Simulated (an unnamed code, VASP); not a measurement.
# Cross-check of BaMn2P2 between VASP and the unnamed code

Wanted: the spread between two codes on one cell, functional and k mesh.

Program: the unnamed code. Level of theory: plane waves, with VASP 6.6.1 beside it; single point at PBEsol, single point at LDA and single point at PBE. Results are calculated unless marked as measured.

### 1. The structure

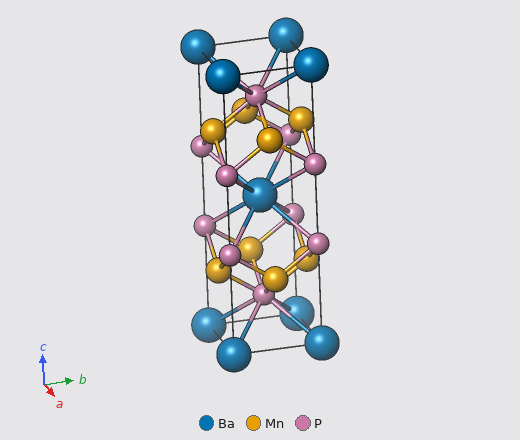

The cell as given, slightly off an axis (barium blue, manganese orange, phosphorus pink). This picture shows the conventional cell, with its axes. Some periodic images of atoms are drawn too.

### 2. VASP: single point, PBEsol

With cell and atoms fixed, the geometry can't cause a difference; cores, projectors, grids and the points listed under the comparison can.

Lines of VASP's logs that name or quote its potential files are left out.

File INCAR:

```
SYSTEM = BaMn2P2
PREC = Accurate
ENCUT = 400
EDIFF = 1E-07
NELM = 200
ISMEAR = 0
SIGMA = 0.05
LREAL = .FALSE.
ALGO = Normal
GGA = PS
NBANDS = 31
ISPIN = 2
MAGMOM = 0 4.8 -4.8 0 0
LASPH = .TRUE.
LMAXMIX = 4
LORBIT = 11
LWAVE = .FALSE.
LCHARG = .FALSE.
KPAR = 8
```

File POSCAR:

```
BaMn2P2
1.0
   -2.0185000000      2.0185000000      6.5305000000
    2.0185000000     -2.0185000000      6.5305000000
    2.0185000000      2.0185000000     -6.5305000000
Ba Mn P
1 2 2
Direct
    0.0000000000      0.0000000000      0.0000000000
    0.2500000000      0.7500000000      0.5000000000
    0.7500000000      0.2500000000      0.5000000000
    0.6430000000      0.6430000000      0.0000000000
    0.3570000000      0.3570000000      0.0000000000
```

File KPOINTS:

```
Automatic mesh
0
Gamma
10 10 10
0 0 0
```

PAW data sets: Ba_sv, Mn_pv and P (PBE family, release 64).

Started as:

```
> mpirun -np 8 vasp_std
```

Numbers of over 12 decimals in the logs are rounded to 6 here.

Output:

```text
[banner, memory and clock lines left out]
running    8 mpi-ranks, on    1 nodes
 distrk:  each k-point on    1 cores,    8 groups
 distr:  one band on    1 cores,    1 groups

 POSCAR found type information on POSCAR BaMnP
 POSCAR found :  3 types and       5 ions
|                                                                             |
|           W    W    AA    RRRRR   N    N  II  N    N   GGGG   !!!           |
|           W    W   A  A   R    R  NN   N  II  NN   N  G    G  !!!           |
|           W    W  A    A  R    R  N N  N  II  N N  N  G       !!!           |
|           W WW W  AAAAAA  RRRRR   N  N N  II  N  N N  G  GGG   !            |
|           WW  WW  A    A  R   R   N   NN  II  N   NN  G    G                |
|           W    W  A    A  R    R  N    N  II  N    N   GGGG   !!!           |
|                                                                             |
|     For optimal performance we recommend to set                             |
|       NCORE = 2 up to number-of-cores-per-socket                            |
|     NCORE specifies how many cores store one orbital (NPAR=cpu/NCORE).      |
|     This setting can greatly improve the performance of VASP for DFT.       |
|     The default, NCORE=1 might be grossly inefficient on modern             |
|     multi-core architectures or massively parallel machines. Do your        |
|     Unfortunately you need to use the default for GW and RPA                |
|     calculations (for HF NCORE is supported but not extensively tested      |
|     yet).                                                                   |
|                                                                             |

|                                                                             |
|               ----> ADVICE to this user running VASP <----                  |
|                                                                             |
|     You enforced a specific xc type in the INCAR file but a different       |
|     [... a line on the potential file left out ...]
|     I HOPE YOU KNOW WHAT YOU ARE DOING!                                     |
|                                                                             |

 LDA part: xc-table for (Slater+PW92), standard interpolation
 POSCAR, INCAR and KPOINTS ok, starting setup
 FFT: planning ... GRIDC
 FFT: planning ... GRID_SOFT
 FFT: planning ... GRID
 WAVECAR not read
 entering main loop
       N       E                     dE             d eps       ncg     rms          rms(c)
DAV:   1     0.388915134996E+03    0.38892E+03   -0.21111E+04 13880   0.125E+03
DAV:   2    -0.104428799696E+02   -0.39936E+03   -0.38219E+03 13688   0.366E+02
DAV:   3    -0.396383146060E+02   -0.29195E+02   -0.28257E+02 16490   0.102E+02
DAV:   4    -0.405547419744E+02   -0.91643E+00   -0.90964E+00 16903   0.165E+01
DAV:   5    -0.405822006618E+02   -0.27459E-01   -0.27444E-01 17277   0.269E+00    0.237E+01
DAV:   6    -0.443875597872E+02   -0.38054E+01   -0.88829E+01 17223   0.697E+01    0.358E+01
DAV:   7    -0.361390601201E+02    0.82485E+01   -0.52620E+01 15851   0.587E+01    0.108E+01
DAV:   8    -0.366103765757E+02   -0.47132E+00   -0.42047E+00 15202   0.108E+01    0.507E+00
DAV:   9    -0.365539391648E+02    0.56437E-01   -0.63338E-01 17260   0.581E+00    0.292E+00
DAV:  10    -0.365692111215E+02   -0.15272E-01   -0.33115E-01 18501   0.413E+00    0.155E+00
DAV:  11    -0.365680192097E+02    0.11919E-02   -0.33649E-02 14178   0.132E+00    0.842E-01
DAV:  12    -0.365680338910E+02   -0.14681E-04   -0.13731E-02 17949   0.915E-01    0.210E-01
DAV:  13    -0.365680251688E+02    0.87222E-05   -0.27867E-03 16074   0.352E-01    0.755E-02
DAV:  14    -0.365680521194E+02   -0.26951E-04   -0.17573E-04 15507   0.885E-02    0.511E-02
DAV:  15    -0.365680599806E+02   -0.78612E-05   -0.28215E-05 15042   0.417E-02    0.199E-02
DAV:  16    -0.365680616251E+02   -0.16445E-05   -0.15717E-05 18060   0.273E-02    0.506E-03
DAV:  17    -0.365680614288E+02    0.19629E-06   -0.13510E-06 13613   0.735E-03    0.332E-03
DAV:  18    -0.365680613931E+02    0.35690E-07   -0.26511E-07 13156   0.324E-03
   1 F= -.36568061E+02 E0= -.36567986E+02  d E =-.151391E-03  mag=     0.0000
```

Parts of OUTCAR (step 2):

```text
ion  position               nearest neighbor table
   1  0.000  0.000  0.000-   4 3.41   4 3.41   4 3.41   5 3.41   4 3.41   5 3.41   5 3.41   5 3.41
                             2 3.84   3 3.84   3 3.84   2 3.84   3 3.84   2 3.84   2 3.84   3 3.84
   2  0.250  0.750  0.500-   5 2.46   4 2.46   5 2.46   4 2.46   3 2.85   3 2.85   3 2.85   3 2.85
                             1 3.84   1 3.84   1 3.84   1 3.84
   3  0.750  0.250  0.500-   5 2.46   4 2.46   5 2.46   4 2.46   2 2.85   2 2.85   2 2.85   2 2.85
                             1 3.84   1 3.84   1 3.84   1 3.84
   4  0.643  0.643  0.000-   2 2.46   3 2.46   2 2.46   3 2.46   1 3.41   1 3.41   1 3.41   1 3.41

  LATTYP: Found a body centered tetragonal cell.
 ALAT       =     4.0370000000
 C/A-ratio  =     3.2353232598

 Subroutine GETGRP returns: Found 16 space group operations
 (whereof 16 operations were pure point group operations)

The static configuration has the point symmetry D_4h.

 Found    102 irreducible k-points:

   k-points           NKPTS =    102   k-points in BZ     NKDIM =    102   number of bands    NBANDS=     31

   dimension x,y,z NGX =    48 NGY =   48 NGZ =   48
   dimension x,y,z NGXF=    96 NGYF=   96 NGZF=   96

   ENCUT  =  400.0 eV  29.40 Ry    5.42 a.u.  11.62 11.62 11.62*2*pi/ulx,y,z

   NELECT =      46.0000    total number of electrons

 k-points in reciprocal lattice and weights: Automatic mesh
   0.00000000  0.00000000  0.00000000       0.001
   0.10000000 -0.00000000  0.00000000       0.008
   0.20000000 -0.00000000  0.00000000       0.008
   0.30000000 -0.00000000  0.00000000       0.008
   0.40000000 -0.00000000  0.00000000       0.008
   0.50000000 -0.00000000  0.00000000       0.004
   0.10000000  0.10000000  0.00000000       0.008
   0.20000000  0.10000000  0.00000000       0.016
   0.30000000  0.10000000  0.00000000       0.016
[...]
-0.40000000 -0.40000000  0.40000000       0.002
   0.50000000  0.50000000  0.50000000       0.001

 average (electrostatic) potential at core
       1 -34.6326       2 -69.1161       3 -69.1161       4 -82.6687       5 -82.6687

 E-fermi :   5.4443

 spin component 1
 k-point     1 :       0.0000    0.0000    0.0000
  band No.  band energies     occupation
    ...
     19       3.0177      1.00000
     20       3.2366      1.00000
     21       5.2844      1.00000
     22       5.2844      1.00000
     23       5.4265      0.69240
     24       5.7657      0.00000
     25       5.8020      0.00000
     26       6.7861      0.00000
     27       7.4541      0.00000
     28       7.7771      0.00000
    ...

 k-point     2 :       0.1000   -0.0000    0.0000
  band No.  band energies     occupation
    ...
     19       3.1269      1.00000
     20       3.2916      1.00000
     21       4.9253      1.00000
     22       5.2306      1.00000
     23       5.3753      0.97449
     24       5.7999      0.00000
     25       6.0212      0.00000
     26       6.7768      0.00000
     27       7.3757      0.00000
     28       7.7451      0.00000
    ...

 k-point     3 :       0.2000   -0.0000    0.0000
  band No.  band energies     occupation
    ...
     19       3.3351      1.00000
     20       3.3478      1.00000
     21       4.4234      1.00000
     22       5.0761      1.00000
     23       5.1520      1.00000
     24       5.9624      0.00000
     25       6.1751      0.00000
     26       6.7838      0.00000
     27       7.3726      0.00000
     28       7.4973      0.00000
    ...

 k-point     4 :       0.3000   -0.0000    0.0000
  band No.  band energies     occupation
    ...
     19       3.3153      1.00000
     20       3.6030      1.00000
     21       4.0683      1.00000
     22       4.8516      1.00000
     23       4.8969      1.00000
     24       6.0224      0.00000
     25       6.1989      0.00000
     26       6.8014      0.00000
     27       7.2719      0.00000
     28       7.3521      0.00000
    ...

 k-point     5 :       0.4000   -0.0000    0.0000
  band No.  band energies     occupation
    ...
     19       3.2277      1.00000
     20       3.8402      1.00000
     21       3.8520      1.00000
     22       4.6124      1.00000
     23       4.7561      1.00000
     24       5.9272      0.00000
     25       6.2934      0.00000
     26       6.7036      0.00000
     27       7.1755      0.00000
     28       7.3458      0.00000
    ...

 k-point     6 :       0.5000   -0.0000    0.0000
  band No.  band energies     occupation
    ...
     19       3.1528      1.00000
     20       3.7329      1.00000
     21       3.9906      1.00000
     22       4.4761      1.00000
     23       4.7357      1.00000
     24       5.8843      0.00000
     25       6.3237      0.00000
     26       6.6383      0.00000
     27       7.0772      0.00000
     28       7.4595      0.00000
    ...

  Total       -4.9107613     -4.9107613     -4.5466191      0.0000000      0.0000000      0.0000000
  in kB      -73.9257042    -73.9257042    -68.4439748      0.0000000      0.0000000      0.0000000
  external PRESSURE =     -72.0984611 kB  Pullay stress =       0.0000000 kB

  energy-cutoff  :      400.00
  volume of cell :      106.43
      direct lattice vectors                 reciprocal lattice vectors
    -2.018500000  2.018500000  6.530500000     0.000000000  0.247708695  0.076563816
     2.018500000 -2.018500000  6.530500000     0.247708695  0.000000000  0.076563816
     2.018500000  2.018500000 -6.530500000     0.247708695  0.247708695  0.000000000

 POSITION                                       TOTAL-FORCE (eV/Angst)
 -----------------------------------------------------------------------------------
      0.00000      0.00000      0.00000         0.000000      0.000000     -0.000000
      2.01850     -0.00000      3.26525         0.000000      0.000000     -0.000000
     -0.00000      2.01850      3.26525         0.000000      0.000000      0.000000
      0.00000      0.00000      8.39822         0.000000      0.000000      0.990950
      0.00000      0.00000      4.66278        -0.000000     -0.000000     -0.990950
 -----------------------------------------------------------------------------------
    total drift:                                0.000000     -0.000000      0.000000

  FREE ENERGIE OF THE ION-ELECTRON SYSTEM (eV)
  ---------------------------------------------------
  free  energy   TOTEN  =       -36.5680613931 eV

  energy  without entropy=      -36.5679100020  energy(sigma->0) =      -36.56798570

 total charge
# of ion       s       p       d       tot
------------------------------------------
    1        2.004   5.582   0.310   7.896
    2        0.289   6.266   5.011  11.565
    3        0.289   6.266   5.011  11.565
    4        1.022   1.469   0.000   2.491
    5        1.022   1.469   0.000   2.491
--------------------------------------------------
tot          4.626  21.051  10.331  36.009

 magnetization (x)
# of ion       s       p       d       tot
------------------------------------------
    1        0.000   0.000   0.000   0.000
    2        0.038   0.051   3.279   3.368
    3       -0.038  -0.051  -3.279  -3.368
    4        0.000   0.000   0.000   0.000
    5        0.000   0.000   0.000   0.000
--------------------------------------------------
tot          0.000   0.000   0.000   0.000

[... 1 further part left out ...]
```

The run ends at a pressure of -7.21 GPa, with forces up to 0.99 eV/Å.

[end of part 1 of 3]

[Lines on the potential files, build, host, timing and source positions are cut from VASP's logs without a mark.]

[Logs are printed without paths, hosts, clocks, repeated set-up lines and the standing remarks that a program may print on its own settings, such as how far it seeks lower states.]

[Hosts, paths, dates, database ids (printed as entryN), source tags and the programs' standing remarks are cut or masked in the printed files.]
